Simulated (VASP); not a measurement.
# Al2O3 (Corundum): O into a neighbouring O vacancy, part 2 of 6

How hard is this move in Al2O3 (Corundum): O into a neighbouring O vacancy? Both ends are relaxed first, then a band of images between them. The start is a cell from a database of measured crystal structures.

VASP 6.6.1; PBEsol; plane waves and PAW (Al, O).

So far. Step 2 (Relax the host): The run ended after 5 ionic steps, 0.005 eV below its first step, once forces and stress met EDIFFG = -0.03.

## Step 3: Relax the start

System of this step: Al16O23 (Corundum). The cell holds 39 atoms: 16 Al and 23 O. Cell: a = 7.015 Å, b = 7.015 Å, c = 7.015 Å, α = 85.8°, β = 85.8°, γ = 85.8°. It derives from Al2O3 (Corundum). Nearest the centre at fractional (0.674, 0.326, 0.250): O22 at 1.26 Å, Al8 at 1.50 Å, Al4 at 1.52 Å, O25 at 2.21 Å, Al13 at 2.29 Å, Al10 at 2.31 Å, O32 at 2.32 Å, O31 at 2.37 Å. The cell carries charge +2.

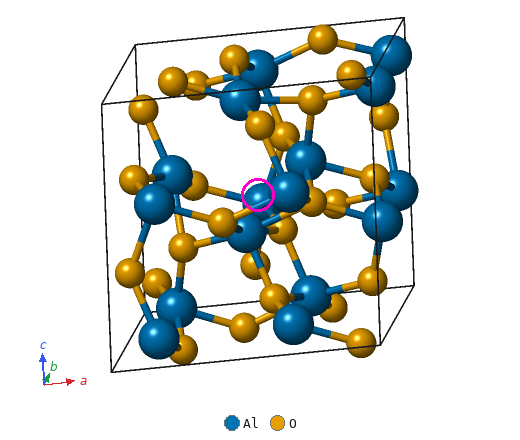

The cell of this step (aluminium blue, oxygen orange). A ring marks the centre wherever it is empty. Some periodic images of atoms are drawn too.

A path needs two true minima; the start is relaxed with symmetry off.

This cell carries charge +2, set by NELECT and balanced by a uniform background.

File INCAR:

```
SYSTEM = Al16O23
PREC = Normal
ENCUT = 400
EDIFF = 1E-05
NELM = 120
ISMEAR = 0
SIGMA = 0.05
LREAL = Auto
ALGO = Fast
GGA = PS
NELECT = 184
NBANDS = 120
LORBIT = 11
LWAVE = .FALSE.
LCHARG = .FALSE.
KPAR = 6
IBRION = 2
NSW = 60
ISIF = 2
EDIFFG = -0.05
POTIM = 0.4
MAXMIX = 40
ISYM = 0
```

File POSCAR:

```
Al16O23
1.0
   -4.7740184546     -2.7562808399      4.3379423294
    4.7740184546     -2.7562808399      4.3379423294
    0.0000000000      5.5125616797      4.3379423294
Al O
16 23
Direct
    0.8508429763      0.8522907469      0.8545477558
    0.3543734547      0.3489140823      0.8549284696
    0.3530349132      0.8507854320      0.3540185140
    0.8522423880      0.3534746099      0.3529616170
    0.6489460436      0.6458607850      0.6468123644
    0.1461954518      0.1487042239      0.6475939528
    0.1499087238      0.6466330412      0.1473377692
    0.6485068023      0.1473522073      0.1526244684
    0.1556422271      0.1442842380      0.1431097464
    0.6489072969      0.6471385965      0.1487980600
    0.6442756742      0.1531480268      0.6446773532
    0.1439053138      0.6524631844      0.6505305376
    0.3553798219      0.3532264730      0.3483238033
    0.8522586279      0.8527153253      0.3480340485
    0.8531950963      0.3528932806      0.8496165565
    0.3510315436      0.8514315548      0.8513606588
    0.0952524780      0.7506590546      0.4055677324
    0.0971393043      0.2466306196      0.9039181966
    0.5979408387      0.7545431063      0.9017321885
    0.2510698030      0.4039049127      0.5935780567
    0.7480473176      0.9011931330      0.5962311898
    0.7513608999      0.3996408969      0.0968462630
    0.2460542604      0.8999600366      0.0963840004
    0.4004480176      0.5956754120      0.2525048287
    0.9040973230      0.0948622181      0.2522089693
    0.8991827732      0.5970976098      0.7468877222
    0.4048803037      0.0985811062      0.7501132059
    0.4026490887      0.7505411207      0.5912995141
    0.8992618915      0.2500452244      0.5977410545
    0.9031023573      0.7501788011      0.0988784109
    0.4006278049      0.2513795215      0.0975554693
    0.7458062560      0.5918026903      0.4020135332
    0.2480600137      0.0945599767      0.4008084657
    0.2514159259      0.5998910339      0.9026693256
    0.7513269793      0.0978816687      0.9064108072
    0.5950105416      0.4024530897      0.7455546316
    0.0924844612      0.9056683131      0.7486726104
    0.0983197467      0.4047624138      0.2508466251
    0.5958949558      0.9018754172      0.2489350710
```

File KPOINTS:

```
Automatic mesh
0
Gamma
2 2 2
0 0 0
```

Potentials, in the order of the species: Al and O (PBE family, release 64).

On the command line:

```console
mpirun -np 6 vasp_std
```

Log:

```text
[banner, memory and clock lines left out]
running    6 mpi-ranks, on    1 nodes
 distrk:  each k-point on    1 cores,    6 groups
 distr:  one band on    1 cores,    1 groups

 POSCAR found type information on POSCAR AlO
 POSCAR found :  2 types and      39 ions
 [... a notice as in an earlier step ...]

 [... a notice as in an earlier step ...]

 LDA part: xc-table for (Slater+PW92), standard interpolation
 POSCAR, INCAR and KPOINTS ok, starting setup
 FFT: planning ... GRIDC
 FFT: planning ... GRID_SOFT
 FFT: planning ... GRID
 WAVECAR not read
 entering main loop
       N       E                     dE             d eps       ncg     rms          rms(c)
DAV:   1     0.799418574771E+03    0.79942E+03   -0.83185E+04  1928   0.118E+03
DAV:   2    -0.288604199353E+03   -0.10880E+04   -0.10589E+04  2264   0.287E+02
DAV:   3    -0.345807747977E+03   -0.57204E+02   -0.56967E+02  2344   0.710E+01
DAV:   4    -0.346367160435E+03   -0.55941E+00   -0.55820E+00  2328   0.765E+00
DAV:   5    -0.346375360373E+03   -0.81999E-02   -0.81943E-02  2312   0.881E-01BRMIX: very serious problems
 the old and the new charge density differ
 old charge density:   186.00000 new  184.00004
BRMIX: very serious problems
 the old and the new charge density differ
 old charge density:   186.00000 new  184.00004
BRMIX: very serious problems
 the old and the new charge density differ
 old charge density:   186.00000 new  184.00004
BRMIX: very serious problems
 the old and the new charge density differ
 old charge density:   186.00000 new  184.00004
BRMIX: very serious problems
 the old and the new charge density differ
 old charge density:   186.00000 new  184.00004
BRMIX: very serious problems
 the old and the new charge density differ
 old charge density:   186.00000 new  184.00004
    0.315E+01
RMM:   6    -0.317863683679E+03    0.28512E+02   -0.98373E+01  1920   0.249E+01    0.107E+01
RMM:   7    -0.317698548646E+03    0.16514E+00   -0.92056E+00  1920   0.698E+00    0.687E+00
RMM:   8    -0.317484694796E+03    0.21385E+00   -0.10777E+00  1920   0.363E+00    0.104E+00
RMM:   9    -0.317483417381E+03    0.12774E-02   -0.15549E-01  1921   0.110E+00    0.529E-01
RMM:  10    -0.317486376530E+03   -0.29591E-02   -0.84348E-02  1920   0.736E-01    0.392E-01
RMM:  11    -0.317485048914E+03    0.13276E-02   -0.11757E-02  1920   0.298E-01    0.955E-02
RMM:  12    -0.317485066551E+03   -0.17637E-04   -0.24982E-03  1954   0.120E-01    0.771E-02
RMM:  13    -0.317485067113E+03   -0.56196E-06   -0.89793E-04  1920   0.818E-02    0.237E-02
RMM:  14    -0.317485066106E+03    0.10071E-05   -0.16484E-04  1875   0.311E-02    0.920E-03
RMM:  15    -0.317485068464E+03   -0.23575E-05   -0.39361E-05  1447   0.134E-02
   1 F= -.31748507E+03 E0= -.31748505E+03  d E =-.317485E+03
 curvature:   0.00 expect dE= 0.000E+00 dE for cont linesearch  0.000E+00
 trial: gam= 0.00000 g(F)=  0.503E+01 g(S)=  0.000E+00 ort = 0.000E+00 (trialstep = 0.100E+01)
 search vector abs. value=  0.503E+01
 bond charge predicted
       N       E                     dE             d eps       ncg     rms          rms(c)
DAV:   1    -0.319421101266E+03   -0.19360E+01   -0.27479E+02  1928   0.558E+01    0.313E+00
RMM:   2    -0.319934863527E+03   -0.51376E+00   -0.77716E+00  1920   0.871E+00    0.249E+00
RMM:   3    -0.319889570492E+03    0.45293E-01   -0.52911E-01  1920   0.242E+00    0.190E+00
RMM:   4    -0.319827245729E+03    0.62325E-01   -0.41835E-01  1920   0.177E+00    0.260E+00
RMM:   5    -0.319823711453E+03    0.35343E-02   -0.35376E-02  1920   0.576E-01    0.407E-01
RMM:   6    -0.319824533083E+03   -0.82163E-03   -0.21277E-02  1920   0.380E-01    0.379E-01
RMM:   7    -0.319823532666E+03    0.10004E-02   -0.60717E-03  1920   0.212E-01    0.134E-01
RMM:   8    -0.319823736778E+03   -0.20411E-03   -0.23600E-03  1920   0.130E-01    0.814E-02
RMM:   9    -0.319823575270E+03    0.16151E-03   -0.55919E-04  1920   0.646E-02    0.153E-02
RMM:  10    -0.319823585875E+03   -0.10604E-04   -0.12477E-04  1797   0.294E-02    0.163E-02
RMM:  11    -0.319823582095E+03    0.37794E-05   -0.15014E-05  1189   0.110E-02
   2 F= -.31982358E+03 E0= -.31982358E+03  d E =-.233851E+01
[... from here on, the cycles between the ionic steps are left out ...]
   3 F= -.31987199E+03 E0= -.31987199E+03  d E =-.238692E+01
   4 F= -.32018038E+03 E0= -.32018038E+03  d E =-.308386E+00
   5 F= -.32018852E+03 E0= -.32018852E+03  d E =-.316527E+00
   6 F= -.32031741E+03 E0= -.32031741E+03  d E =-.128892E+00
   7 F= -.32032436E+03 E0= -.32032436E+03  d E =-.135840E+00
   8 F= -.32037433E+03 E0= -.32037433E+03  d E =-.499735E-01
   9 F= -.32037661E+03 E0= -.32037661E+03  d E =-.522509E-01
  10 F= -.32039250E+03 E0= -.32039250E+03  d E =-.158892E-01
  11 F= -.32039272E+03 E0= -.32039272E+03  d E =-.161103E-01
  12 F= -.32039994E+03 E0= -.32039994E+03  d E =-.721840E-02
  13 F= -.32040001E+03 E0= -.32040001E+03  d E =-.728997E-02
  14 F= -.32040305E+03 E0= -.32040305E+03  d E =-.304330E-02
  15 F= -.32040308E+03 E0= -.32040308E+03  d E =-.306906E-02
 curvature:  -1.02 expect dE=-0.173E-02 dE for cont linesearch -0.405E-07
 trial: gam= 0.35846 g(F)=  0.170E-02 g(S)=  0.000E+00 ort =-0.180E-04 (trialstep = 0.113E+01)
 search vector abs. value=  0.274E-02
 bond charge predicted
       N       E                     dE             d eps       ncg     rms          rms(c)
DAV:   1    -0.320403501743E+03   -0.42475E-03   -0.47774E-01  1984   0.231E+00    0.105E-01
RMM:   2    -0.320404356923E+03   -0.85518E-03   -0.99463E-03  1920   0.314E-01    0.839E-02
RMM:   3    -0.320404313193E+03    0.43730E-04   -0.73064E-04  1920   0.898E-02    0.491E-02
RMM:   4    -0.320404289589E+03    0.23604E-04   -0.15105E-04  1912   0.361E-02    0.360E-02
RMM:   5    -0.320404285480E+03    0.41086E-05   -0.63043E-05  1720   0.212E-02
  16 F= -.32040429E+03 E0= -.32040429E+03  d E =-.120751E-02
 trial-energy change:   -0.001208  1 .order   -0.001186   -0.001915   -0.000456
 step:   1.4843(harm=  1.4843)  dis= 0.00323  next Energy=  -320.404335 (dE=-0.126E-02)
 reached required accuracy - stopping structural energy minimisation
```

Elapsed: 2.7 min, on 6 MPI ranks of Intel Xeon 6975P-C (Granite Rapids), shared host; peak memory 2.1 GiB; 14 min of CPU time.

OUTCAR, selected parts (step 3):

```text
NELECT = 184

 ion  position               nearest neighbor table
   1  0.851  0.852  0.855-  37 1.85  30 1.86  35 1.86  19 1.95  26 1.99  21 2.00   5 2.67  12 2.77
                            10 2.79  11 2.85   8 3.23   7 3.23   6 3.24
   2  0.354  0.349  0.855-  31 1.83  36 1.85  34 1.90  27 1.95  18 1.99  20 2.02   6 2.67   9 2.75
                            11 2.76  12 2.86   7 3.22   8 3.22   5 3.24
   3  0.353  0.851  0.354-  28 1.81  33 1.85  39 1.85  24 1.97  17 1.99  23 2.00   7 2.66   9 2.79
                            12 2.80  10 2.80   5 3.22   8 3.22   6 3.23
   4  0.852  0.353  0.353-  32 1.83  29 1.86  38 1.87  22 1.98  25 1.99   8 2.65  11 2.78  10 2.79
                             9 2.87   5 3.20   6 3.22   7 3.23
   5  0.649  0.646  0.647-  36 1.85  32 1.85  28 1.88  26 1.94  21 1.97  19 1.99   1 2.67  15 2.78
                            16 2.82  14 2.82   4 3.20   3 3.22   2 3.24
   6  0.146  0.149  0.648-  37 1.85  29 1.87  33 1.88  18 1.97  20 1.99  27 2.00   2 2.67  15 2.78
                            16 2.81  13 2.83   4 3.22   3 3.23   1 3.24
   7  0.150  0.647  0.147-  38 1.85  34 1.85  30 1.87  23 1.95  24 1.95  17 2.00   3 2.66  13 2.78
                            16 2.79  14 2.80   2 3.22   4 3.23   1 3.23
   8  0.649  0.147  0.153-  39 1.86  35 1.87  31 1.89  22 1.96  25 1.97   4 2.65  14 2.76  13 2.76
                            15 2.84   2 3.22   3 3.22   1 3.23
   9  0.156  0.144  0.143-  23 1.83  18 1.84  25 1.92  31 1.92  33 1.96  38 2.03  13 2.66   2 2.75
                             3 2.79   4 2.87  16 3.17  14 3.25  15 3.26
  10  0.649  0.647  0.149-  22 1.88  19 1.89  24 1.89  32 1.95  39 1.97  30 1.97  14 2.64   4 2.79
                             1 2.79   3 2.80  13 3.20  15 3.24  16 3.25
  11  0.644  0.153  0.645-  27 1.84  21 1.91  36 1.93  29 1.96  35 2.03  15 2.66   2 2.76   4 2.78
                             1 2.85  13 3.19  16 3.25  14 3.26
  12  0.144  0.652  0.651-  17 1.85  26 1.86  20 1.91  37 1.95  34 1.97  28 1.99  16 2.63   1 2.77
                             3 2.80   2 2.86  15 3.21  14 3.23  13 3.29
  13  0.355  0.353  0.348-  24 1.82  20 1.87  31 1.94  38 1.97  33 2.01   9 2.66   8 2.76   7 2.78
                             6 2.83  11 3.19  10 3.20  12 3.29
  14  0.852  0.853  0.348-  25 1.83  17 1.86  21 1.88  30 1.94  39 1.97  32 2.03  10 2.64   8 2.76
                             7 2.80   5 2.82  12 3.23   9 3.25  11 3.26
  15  0.853  0.353  0.850-  26 1.85  22 1.87  18 1.87  29 1.95  35 1.98  36 2.00  11 2.66   6 2.78
                             5 2.78   8 2.84  12 3.21  10 3.24   9 3.26
  16  0.351  0.851  0.851-  19 1.86  23 1.86  27 1.88  34 1.94  37 2.00  28 2.00  12 2.63   7 2.79
                             6 2.81   5 2.82   9 3.17  10 3.25  11 3.25
  17  0.095  0.751  0.406-  12 1.85  14 1.86   3 1.99   7 2.00
  18  0.097  0.247  0.904-   9 1.84  15 1.87   6 1.97   2 1.99
  19  0.598  0.755  0.902-  16 1.86  10 1.89   1 1.95   5 1.99
  20  0.251  0.404  0.594-  13 1.87  12 1.91   6 1.99   2 2.02
  21  0.748  0.901  0.596-  14 1.88  11 1.91   5 1.97   1 2.00
  22  0.751  0.400  0.097-  15 1.87  10 1.88   8 1.96   4 1.98
  23  0.246  0.900  0.096-   9 1.83  16 1.86   7 1.95   3 2.00
[...]
38  0.098  0.405  0.251-   7 1.85   4 1.87  13 1.97   9 2.03
  39  0.596  0.902  0.249-   3 1.85   8 1.86  10 1.97  14 1.97

 Found      8 irreducible k-points:

   k-points           NKPTS =      8   k-points in BZ     NKDIM =      8   number of bands    NBANDS=    120

   dimension x,y,z NGX =    36 NGY =   36 NGZ =   36
   dimension x,y,z NGXF=    72 NGYF=   72 NGZF=   72

   ENCUT  =  400.0 eV  29.40 Ry    5.42 a.u.  11.44 11.44 11.44*2*pi/ulx,y,z

 E-fermi :   6.1007

 k-point     1 :       0.0000    0.0000    0.0000
  band No.  band energies     occupation
    ...
     88       5.5291      2.00000
     89       5.5302      2.00000
     90       5.6811      2.00000
     91       5.6987      2.00000
     92       5.7784      2.00000
     93       8.9297      0.00000
     94      12.4829      0.00000
     95      13.2764      0.00000
     96      13.8242      0.00000
     97      14.1941      0.00000
    ...

 k-point     2 :       0.5000    0.0000    0.0000
  band No.  band energies     occupation
    ...
     88       5.3309      2.00000
     89       5.4604      2.00000
     90       5.5307      2.00000
     91       5.5802      2.00000
     92       5.6759      2.00000
     93       9.3452      0.00000
     94      12.5389      0.00000
     95      13.4255      0.00000
     96      13.7695      0.00000
     97      14.1444      0.00000
    ...

  Total      -32.1573006    -31.6563257    -35.1726054      0.4291248      1.3865614     -2.4188850
  in kB     -150.4345474   -148.0909450   -164.5403961      2.0074820      6.4864506    -11.3157468
  external PRESSURE =    -154.3552962 kB  Pullay stress =       0.0000000 kB

  energy-cutoff  :      400.00
  volume of cell :      342.49
      direct lattice vectors                 reciprocal lattice vectors
    -4.774018455 -2.756280840  4.337942329    -0.104733571 -0.060467955  0.076841347
     4.774018455 -2.756280840  4.337942329     0.104733571 -0.060467955  0.076841347
     0.000000000  5.512561680  4.337942329     0.000000000  0.120935911  0.076841347

 POSITION                                       TOTAL-FORCE (eV/Angst)
 -----------------------------------------------------------------------------------
     -0.08273      0.01700     11.06648         0.001840     -0.010680      0.017025
      0.01455      2.75415      6.75613        -0.012895      0.005186      0.006147
      2.40160     -1.36953      6.76589        -0.000092      0.004077     -0.002705
     -2.42812     -1.48231      6.85782        -0.000481     -0.000432      0.022782
      0.00349      0.01636      8.40868        -0.003834     -0.012842      0.008152
     -0.00682      2.76585      4.08224         0.006988      0.001603     -0.014513
      2.44538     -1.44204      4.10827        -0.001794     -0.004719     -0.012890
     -2.45445     -1.46723      3.97965         0.001943     -0.017572     -0.020632
     -0.01092     -0.00224      1.86302         0.004574      0.002378      0.001103
      0.01308     -2.73606      6.24830        -0.010701      0.000278      0.000975
     -2.49698      1.55456      6.37845         0.000817      0.003330      0.008211
      2.38528      1.35361      6.27047         0.002297      0.009925      0.002251
      0.20926     -0.00857      4.45892         0.015940      0.007807     -0.014235
      0.01378     -2.73671      8.92673        -0.004896      0.005086     -0.000853
     -2.38102      1.36552      8.97354         0.001296      0.003949      0.001229
      2.36972      1.36332      8.90429         0.004943      0.005680     -0.002331
      3.13539     -0.12496      5.41787         0.002595      0.003526     -0.015469
      0.72157      4.00398      5.41845         0.006816      0.001200      0.004000
      0.71361      1.27357      9.75669         0.003939      0.005225      0.019909
      0.73038      1.46966      5.39245        -0.026034     -0.021211      0.016413
      0.73839     -1.25241      9.74897        -0.030875     -0.007219     -0.010791
     -1.65126     -2.53371      5.40034         0.007408      0.008230      0.006788
      3.12124     -2.65422      5.42158         0.000657     -0.014394     -0.015160
      0.93519     -1.36602      5.42676         0.012313     -0.032159      0.001900
     -3.75331     -1.31941      5.43743         0.005154      0.001814     -0.010857
     -1.46997     -0.00445      9.75336        -0.015333      0.005108      0.016680
     -1.47773      2.74438      5.44523         0.003974     -0.030575     -0.020739
      1.65675      0.11063      7.58711        -0.002333     -0.010999      0.002863
     -3.07944      0.10225      7.52943        -0.016344     -0.003007      0.005400
     -0.71212     -3.99259      7.58746         0.012654      0.018331     -0.000476
     -0.75650     -1.23913      3.30775         0.007883     -0.012114     -0.000936
     -0.73608     -1.44913      7.53633         0.020314      0.012634     -0.003895
     -0.70842      1.22767      3.29214        -0.004134     -0.004815     -0.021193
      1.65607      2.63005      7.58696         0.006733     -0.007093     -0.001506
     -3.22149      2.61668      7.63196         0.003509      0.035859      0.008734
     -0.96709      1.37738      7.54554        -0.002784     -0.003145      0.018976
      3.83894      1.36902      7.58843        -0.009958      0.007401      0.001614
      1.49264     -0.10450      3.20535         0.006733      0.016271      0.001810
      1.50257     -2.74195      7.63934         0.001168      0.028077     -0.003782
 -----------------------------------------------------------------------------------
    total drift:                                0.028989      0.025757     -0.008527

  FREE ENERGIE OF THE ION-ELECTRON SYSTEM (eV)
  ---------------------------------------------------
  free  energy   TOTEN  =      -320.4042854803 eV

  energy  without entropy=     -320.4042854803  energy(sigma->0) =     -320.40428548

 total charge
# of ion       s       p       d       tot
------------------------------------------
    1        0.309   0.402   0.000   0.711
    2        0.304   0.382   0.000   0.686
    3        0.305   0.389   0.000   0.693
    4        0.327   0.413   0.000   0.740
    5        0.305   0.389   0.000   0.693
    6        0.304   0.383   0.000   0.686
    7        0.309   0.402   0.000   0.711
    8        0.327   0.413   0.000   0.740
    9        0.305   0.380   0.000   0.686
   10        0.305   0.388   0.000   0.693
   11        0.329   0.412   0.000   0.741
   12        0.306   0.393   0.000   0.699
   13        0.329   0.412   0.000   0.741
   14        0.305   0.388   0.000   0.693
   15        0.305   0.380   0.000   0.686
   16        0.306   0.393   0.000   0.699
   17        1.566   3.619   0.000   5.185
   18        1.566   3.627   0.000   5.193
   19        1.566   3.619   0.000   5.185
   20        1.568   3.610   0.000   5.178
   21        1.568   3.623   0.000   5.190
   22        1.568   3.597   0.000   5.164
   23        1.567   3.632   0.000   5.199
   24        1.568   3.623   0.000   5.190
   25        1.568   3.597   0.000   5.165
   26        1.567   3.632   0.000   5.199
   27        1.568   3.611   0.000   5.178
   28        1.566   3.635   0.000   5.201
   29        1.568   3.593   0.000   5.161
   30        1.567   3.631   0.000   5.197
   31        1.568   3.593   0.000   5.161
   32        1.567   3.615   0.000   5.183
   33        1.568   3.604   0.000   5.172
   34        1.566   3.630   0.000   5.196
   35        1.572   3.678   0.000   5.250
   36        1.568   3.604   0.000   5.172
   37        1.566   3.630   0.000   5.196
   38        1.572   3.678   0.000   5.250
   39        1.567   3.616   0.000   5.183
--------------------------------------------------
tot         41.035  89.613   0.000 130.648

[... 1 part as in an earlier step ...]

[... 6 further parts left out ...]
```

(Part 2 of 6 ends here.)

[Lines on the potential files, build, host, timing and source positions are cut from VASP's logs without a mark.]

[Logs are printed without paths, hosts, clocks, repeated set-up lines and the standing remarks that a program may print on its own settings, such as how far it seeks lower states.]

[Hosts, paths, dates, database ids (printed as entryN), source tags and the programs' standing remarks are cut or masked in the printed files.]

[Runs that stopped without an error message from VASP are left out.]
